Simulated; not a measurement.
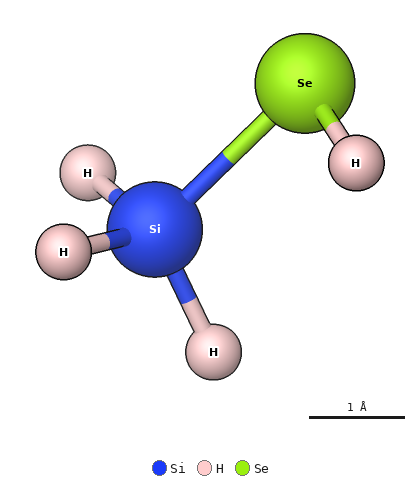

Fig. 1: The structure as given in the input (ball-and-stick view, seen at a tilt).

# Run report: SiH4Se, single-point calculation

System: SiH4Se.
Method: RKS SPW92 (LDA)/def2-TZVPP.

The geometry comes from this level: PBE0-D4/def2-TZVP.

Input file
```yaml
crystal:
  periodic: [false, false, false]
  atoms:
    - {symbol: Si, position_ang: [-1.678296, 0.903449, -0.572816]}
    - {symbol: H, position_ang: [-1.360371, 0.248369, 0.720708]}
    - {symbol: H, position_ang: [-2.929798, 1.688818, -0.447721]}
    - {symbol: H, position_ang: [-1.833302, -0.137827, -1.618844]}
    - {symbol: Se, position_ang: [-0.089411, 2.430889, -1.152682]}
    - {symbol: H, position_ang: [0.966704, 1.414557, -1.251321]}
basis:
  gaussian: {orbitals: def2-TZVPP}
hamiltonian: {xc: lda}
```

Launched with:
```bash
dft run in.yaml --threads 4 --pin off --events-out ev --progress --plain --max-ram 9574MiB
```

The program's output
```
Functional definition: SPW92
  name "SPW92"
  cite "Dirac, Proc. Camb. Phil. Soc. 26, 376 (1930) doi:10.1017/S0305004100016108"
  cite "Slater, Phys. Rev. 81, 385 (1951) doi:10.1103/PhysRev.81.385"
  cite "Perdew & Wang, Phys. Rev. B 45, 13244 (1992) doi:10.1103/PhysRevB.45.13244"
  exchange = slater_x
  correlation = pw_c
911 factors; their error is unknown
mean field evaluation 1: about -73166.1489 eV, gradient 2.1e1 eV
mean field evaluation 2: about -73166.6121 eV, gradient 1.6e1 eV
mean field evaluation 4: about -73167.3572 eV, gradient 1.0e0 eV
mean field evaluation 8: about -73167.3132 eV, gradient 2.0e-2 eV
mean field -73167.31319202 eV, -2688.8491652208 hartree, gradient 6.6e-5 eV, S^2 0.000000; 0 other end points of the search recorded, 0 dependent functions left out
reference -73167.31322597 eV, -2688.8491664683 hartree; 26, 26 occupied and 120, 120 virtual orbitals, 911 factors
Total energy: -73167.31322597 eV, -2688.8491664683 hartree
```

Results in brief

- outcome: converged
- total energy: −73167.3132 eV
- SCF solution under orbital rotations: stable
- hardware: 4 threads of Arm Neoverse V1, 23 GiB of memory available, shared host
- peak memory: 0.54 GiB

Timing: the run behind this (6 atoms in its input) took 0.45 s (wall time) on 4 threads of Arm Neoverse V1. The machine was shared, and the program was a development build.
